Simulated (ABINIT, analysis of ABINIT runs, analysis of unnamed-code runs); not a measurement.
# Substitutional N in diamond: charge-transition level, PBE (ABINIT), part 2 of 4

How near does this set-up come to the measured charge-transition level? Subject: substitutional N in diamond. Set-up: PBE, JTH 2.0 PBE, 64-site cell, measured lattice, k: the zone centre alone then 2x2x2 shifted, started with the impurity moved along one bond, dielectric constants 5.7 and 5.7 (handbook). The model is a cell of 64 host atoms with 1 C taken out and 1 N put in. The level is the Fermi energy at which two charge states have equal formation energy, after a correction for the images of the charge. The measured lattice removes the functional's error in the volume.

ABINIT 10.8.3; PBE, JTH 2.0 PBE, 64-site cell, measured lattice, k: the zone centre alone then 2x2x2 shifted, started with the impurity moved along one bond, dielectric constants 5.7 and 5.7 (handbook).

So far: Set-up; Relaxation, charge +1.

## 2. Relaxation, charge +1 (continued)

Level of this step: ABINIT plane-wave DFT, PBE, JTH 2.0 PBE potentials; relaxation of all atoms of a defect supercell (ABINIT).

Relaxation path:

```
step  energy less that of the first step (eV)
   0                                   0.0000
   1                                  -1.3917
   2                                  -2.0387
   3                                  -2.1046
   4                                  -2.1226
   5                                  -2.1267
   6                                  -2.1279
   7                                  -2.1281
```

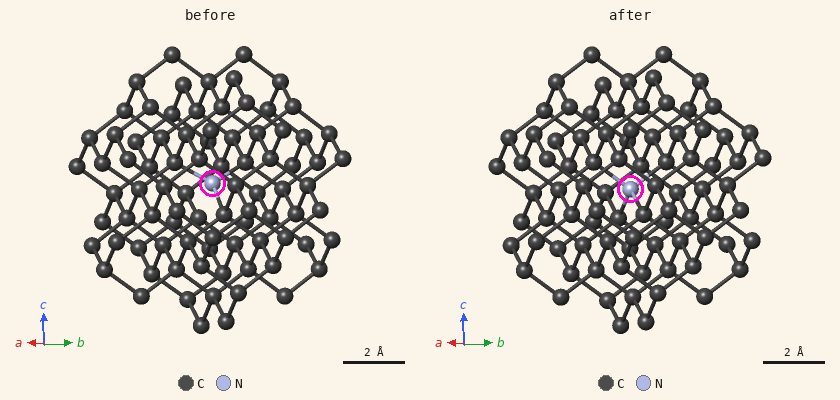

Before and after: the atoms that start within 5 Å of the centre. N8, which moves most, is ringed if it is among them.

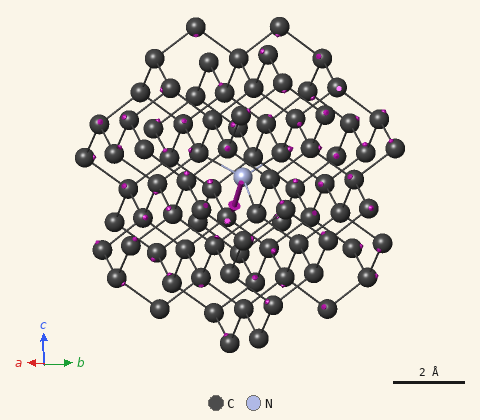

Displacements in the relaxation near the centre, exaggerated; the longest in the cell stands for 0.30 Å.

The atoms that moved most (Å):

```
atom      dx      dy      dz  length
  N8  -0.174  -0.154  -0.183   0.296
 C27  -0.007   0.031   0.012   0.034
  C5   0.019   0.004   0.022   0.030
  C6   0.014   0.022  -0.010   0.028
  C4  -0.023  -0.010  -0.010   0.027
 C26   0.011   0.004   0.023   0.026
 C62   0.021   0.013   0.006   0.025
 C59   0.023   0.011  -0.001   0.025
```

Neighbours of N8 at the end:

```
atom  distance (Å)
 C42         1.557
 C27         1.557
 C49         1.557
  C4         1.557
  C7         2.520
  C5         2.520
  C6         2.520
 C37         2.520
 C14         2.520
 C15         2.520
 C21         2.520
 C23         2.520
 C38         2.520
 C46         2.520
 C31         2.520
 C53         2.520
```

First to last step the energy falls by 2.128 eV; the largest move, 0.30 Å, is that of N8. Judged within 0.08 Å, the space group went from R3m to P-43m.

## 3. Single point, charge +1

The relaxed structure is kept, and the final numbers are taken at the final level and k-points.

This step: ABINIT plane-wave DFT, PBE, JTH 2.0 PBE potentials; single point of a defect supercell.

The input, run.abi:

```
# substitutional N in diamond
acell 3*1.0 Angstrom
rprim
     7.133480005    0.000000000    0.000000000
     0.000000000    7.133480005    0.000000000
     0.000000000    0.000000000    7.133480005
natom 64
ntypat 2
znucl 6 7
typat 1 1 1 1 1 1 1 2 1 1 1 1 1 1 1 1 1 1 1 1 1 1 1 1 1 1 1 1 1 1 1 1 1 1 1 1 1 1 1 1 1 1 1 1 1 1 1 1 1 1 1 1 1 1 1 1 1 1 1 1 1 1 1 1
xred
     0.000499212    0.000631304    0.249847257
     0.000485844    0.250136703    0.000375867
[... 1 atom line left out ...]
     0.249310340    0.249481647    0.249214224
     0.125597554    0.125745561    0.376254239
     0.125605828    0.376545469    0.125480987
     0.376377681    0.125763446    0.125491790
     0.375365848    0.375511695    0.375270988
[... 5 atom lines left out ...]
     0.125637569    0.374557300    0.625100714
     0.374400049    0.125762535    0.625090852
[... 11 atom lines left out ...]
     0.249390550    0.501607970    0.501326340
[... 9 atom lines left out ...]
     0.625200900    0.125788874    0.374301697
     0.625231685    0.374546409    0.125526219
[... 3 atom lines left out ...]
     0.501429103    0.249518801    0.501320842
[... 6 atom lines left out ...]
     0.501434732    0.501580769    0.249281291
[... 14 atom lines left out ...]
     0.875373563    0.875516529    0.875266738
pseudos "C.xml, N.xml"
ecut 23.0
pawecutdg 46.0
cellcharge 1
kptopt 2
ngkpt 2 2 2
nshiftk 1
shiftk 0.5 0.5 0.5
nsym 1
chkprim 0
maxnsym 12000
nband 134
occopt 3
tsmear 0.01 eV
nstep 100
diemac 4.0
tolvrs 1e-9
optforces 1
nbdbuf 2
iomode 3
prtwf 0
prteig 0
prtebands 0
prtden 1
prtvha 1
prtvpsp 1
```

Started as:

```console
$ OMP_NUM_THREADS=1 mpirun -n 4 abinit run.abi > run.log
```

Numbers of over 12 decimals in the logs are rounded to 6 here.

The program printed:

```text
Symmetries : space group P1 (#  1); Bravais aP (primitive triclinic)
================================================================================
 Values of the parameters that define the memory need of the present run
     intxc =       0    ionmov =       0      iscf =      17    lmnmax =       8
     lnmax =       4     mgfft =      60  mpssoang =       2    mqgrid =    4116
     natom =      64  nloc_mem =       2    nspden =       1   nspinor =       1
    nsppol =       1      nsym =       1    n1xccc =       1    ntypat =       2
    occopt =       3   xclevel =       2
-    mband =         134        mffmem =           1         mkmem =           1
       mpw =       12923          nfft =      216000          nkpt =           4
Pmy_natom=        16
 PAW method is used; the additional fine FFT grid is defined by:
   mgfftf=        90    nfftf =    729000
================================================================================
  Rough estimation (10% accuracy) of disk space for files :
_ WF disk file :    105.695 Mbytes ; DEN or POT disk file :      5.564 Mbytes.
================================================================================

--------------------------------------------------------------------------------
------------- Echo of variables that govern the present computation ------------
--------------------------------------------------------------------------------
-
- outvars: echo of selected default values
-   iomode0 =  0 , fftalg0 =312 , wfoptalg0 = 10
-
- outvars: echo of global parameters not present in the input file
-  max_nthreads =    1
-
 -outvars: echo values of preprocessed input variables --------
-          iomode           3
            acell      1.8897261259E+00  1.8897261259E+00  1.8897261259E+00 Bohr
              amu      1.20110000E+01  1.40067400E+01
       cellcharge      1.00000000E+00
          chkprim           0
           diemac      4.00000000E+00
             ecut      2.30000000E+01 Hartree
-          fftalg         312
              ixc     -101130
              kpt      2.50000000E-01  2.50000000E-01  2.50000000E-01
                      -2.50000000E-01  2.50000000E-01  2.50000000E-01
                       2.50000000E-01 -2.50000000E-01  2.50000000E-01
                      -2.50000000E-01 -2.50000000E-01  2.50000000E-01
           kptopt           2
         kptrlatt        2    0    0      0    2    0      0    0    2
          kptrlen      2.69606471E+01
          maxnsym    ***
            natom          64
            nband         134
           nbdbuf           2
            ngfft          60      60      60
          ngfftdg          90      90      90
             nkpt           4
            nstep         100
             nsym           1
           ntypat           2
              occ      2.000000  2.000000  2.000000  2.000000  2.000000  2.000000
                       2.000000  2.000000  2.000000  2.000000  2.000000  2.000000
                       2.000000  2.000000  2.000000  2.000000  2.000000  2.000000
                       2.000000  2.000000  2.000000  2.000000  2.000000  2.000000
                       2.000000  2.000000  2.000000  2.000000  2.000000  2.000000
                       2.000000  2.000000  2.000000  2.000000  2.000000  2.000000
                       2.000000  2.000000  2.000000  2.000000  2.000000  2.000000
                       2.000000  2.000000  2.000000  2.000000  2.000000  2.000000
                       2.000000  2.000000  2.000000  2.000000  2.000000  2.000000
                       2.000000  2.000000  2.000000  2.000000  2.000000  2.000000
                       2.000000  2.000000  2.000000  2.000000  2.000000  2.000000
[...]
0.000000  0.000000
[...]
0.000000  0.000000
[...]
0.000000  0.000000
[...]
0.000000  0.000000
           occopt           3
        optforces           1
        pawecutdg      4.60000000E+01 Hartree
        prtebands           0
           prteig           0
           prtvha           1
          prtvpsp           1
            prtwf           0
            rprim      7.1334800050E+00  0.0000000000E+00  0.0000000000E+00
                       0.0000000000E+00  7.1334800050E+00  0.0000000000E+00
                       0.0000000000E+00  0.0000000000E+00  7.1334800050E+00
           shiftk      5.00000000E-01  5.00000000E-01  5.00000000E-01
          spgroup           1
           tolvrs      1.00000000E-09
           tsmear      3.67493222E-04 Hartree
            typat      1  1  1  1  1  1  1  2  1  1  1  1  1  1  1  1  1  1  1  1
                       1  1  1  1  1  1  1  1  1  1  1  1  1  1  1  1  1  1  1  1
                       1  1  1  1  1  1  1  1  1  1  1  1  1  1  1  1  1  1  1  1
                       1  1  1  1
           useylm           1
              wtk        0.25000    0.25000    0.25000    0.25000
           xangst      3.5611188203E-03  4.5033944611E-03  1.7822804121E+00
                       3.4657584595E-03  1.7843451694E+00  2.6812397290E-03
                       1.7831414303E+00  4.6012658067E-03  2.7126127741E-03
[...]
2.00000    2.00000    2.00000    2.00000    2.00000    2.00000    2.00000    2.00000
   2.00000    2.00000    2.00000    2.00000    2.00000    2.00000    2.00000    2.00000
   2.00000    2.00000    2.00000    2.00000    2.00000    2.00000    2.00000    2.00000
[...]
prteigrs : prtvol=0 or 1, do not print more k-points.

 Calculation was performed for a charged system with PBC
 You may consider including the monopole correction to the total energy
 The correction is to be divided by the dielectric constant

iteration_state     : {dtset: 1, }
comment             : Components of total free energy in Hartree
kinetic             :  2.22902165546382E+02
hartree             :  3.18852672430113E+01
xc                  : -1.39009228937404E+02
Ewald energy        : -4.12535137368726E+02
psp_core            :  2.92365490763485E+01
local_psp           : -1.53758156383737E+02
PAW spherical_terms :  4.91210390875276E+01
internal            : -3.72157501736597E+02
'-kT*entropy'       :  4.00942737519667E-15
total_energy        : -3.72157501736597E+02
total_energy_eV     : -1.01269215240939E+04
monopole_correction :  1.05238478598293E-01
monopole_correction_eV:  2.86368488907756E+00

iteration_state     : {dtset: 1, }
comment             : '"Double-counting" decomposition of free energy'
band_energy         :  1.13640415517838E+01
Ewald energy        : -4.12535137368726E+02
psp_core            :  2.92365490763485E+01
xc_dc               : -2.62698941759753E+01
PAW spherical_terms :  2.60469385851277E+01
internal            : -3.72157502331442E+02
'-kT*entropy'       :  4.00942737519667E-15
total_energy_dc     : -3.72157502331442E+02
total_energy_dc_eV  : -1.01269215402804E+04

iteration_state     : {dtset: 1, }
comment             : 'Components of total free energy, including PAW core contributions'
Total energy        : -2.45537427818900E+03
Total energy DC     : -2.45537427878385E+03
Total energy (eV)   : -6.68141378622478E+04
Total energy DC (eV): -6.68141378784343E+04

 Cartesian components of stress tensor (hartree/bohr^3)
  sigma(1 1)=  1.92865047E-04  sigma(3 2)=  1.10647332E-07
  sigma(2 2)=  1.92853551E-04  sigma(3 1)=  1.07719254E-07
  sigma(3 3)=  1.92877414E-04  sigma(2 1)=  5.92929220E-08

-Cartesian components of stress tensor (GPa)         [Pressure= -5.6743E+00 GPa]
- sigma(1 1)=  5.67428560E+00  sigma(3 2)=  3.25535691E-03
- sigma(2 2)=  5.67394736E+00  sigma(3 1)=  3.16920985E-03
- sigma(3 3)=  5.67464943E+00  sigma(2 1)=  1.74445799E-03

== END DATASET(S) ==============================================================
================================================================================

 -outvars: echo values of variables after computation  --------
-          iomode           3
            acell      1.8897261259E+00  1.8897261259E+00  1.8897261259E+00 Bohr
              amu      1.20110000E+01  1.40067400E+01
       cellcharge      1.00000000E+00
          chkprim           0
           diemac      4.00000000E+00
             ecut      2.30000000E+01 Hartree
           etotal     -3.7215750233E+02
            fcart     -1.0124621715E-04 -1.4840959437E-05  1.6694701973E-04
[...]
-          fftalg         312
              ixc     -101130
              kpt      2.50000000E-01  2.50000000E-01  2.50000000E-01
[...]
kptopt           2
         kptrlatt        2    0    0      0    2    0      0    0    2
          kptrlen      2.69606471E+01
          maxnsym    ***
            natom          64
            nband         134
           nbdbuf           2
            ngfft          60      60      60
          ngfftdg          90      90      90
             nkpt           4
            nstep         100
             nsym           1
           ntypat           2
              occ      2.000000  2.000000  2.000000  2.000000  2.000000  2.000000
[...]
0.000000  0.000000
[...]
0.000000  0.000000
[...]
0.000000  0.000000
[...]
2.000000  2.000000  2.000000  2.000000  2.000000  2.000000
                       2.000000  2.000000  2.000000  2.000000  2.000000  2.000000
                       2.000000  2.000000  2.000000  2.000000  2.000000  2.000000
                       2.000000  2.000000  2.000000  2.000000  2.000000  2.000000
                       2.000000  2.000000  0.000000  0.000000  0.000000  0.000000
                       0.000000  0.000000
           occopt           3
        optforces           1
        pawecutdg      4.60000000E+01 Hartree
        prtebands           0
           prteig           0
           prtvha           1
          prtvpsp           1
            prtwf           0
            rprim      7.1334800050E+00  0.0000000000E+00  0.0000000000E+00
[...]
shiftk      5.00000000E-01  5.00000000E-01  5.00000000E-01
          spgroup           1
           strten      1.9286504734E-04  1.9285355101E-04  1.9287741392E-04
[...]
tolvrs      1.00000000E-09
           tsmear      3.67493222E-04 Hartree
            typat      1  1  1  1  1  1  1  2  1  1  1  1  1  1  1  1  1  1  1  1
                       1  1  1  1  1  1  1  1  1  1  1  1  1  1  1  1  1  1  1  1
                       1  1  1  1  1  1  1  1  1  1  1  1  1  1  1  1  1  1  1  1
                       1  1  1  1
           useylm           1
              wtk        0.25000    0.25000    0.25000    0.25000
           xangst      3.5611188203E-03  4.5033944611E-03  1.7822804121E+00
[...]
xcart      6.7295392721E-03  8.5101821684E-03  3.3680218585E+00
[...]
xred      4.9921200000E-04  6.3130400000E-04  2.4984725700E-01
[...]
7.5045732400E-01  7.5060860800E-01  7.5034923600E-01
                       6.2550432500E-01  6.2563486700E-01  8.7531746000E-01
                       6.2548639700E-01  8.7559092100E-01  6.2538506400E-01
                       8.7542742700E-01  6.2566079700E-01  6.2538507900E-01
                       8.7537356300E-01  8.7551652900E-01  8.7526673800E-01
            znucl        6.00000    7.00000

================================================================================
[key lines of the parts left out:]
pressure_GPa:  -5.6743E+00
```

[end of part 2 of 4]

[Logs are printed without paths, hosts, clocks, repeated set-up lines and the standing remarks that a program may print on its own settings, such as how far it seeks lower states.]

[Hosts, paths, dates, database ids (printed as entryN), source tags and the programs' standing remarks are cut or masked in the printed files.]

[For some hosts the program warned that the k-mesh of the response run may be too coarse for force constants and the static dielectric constant; such warnings are not shown here.]
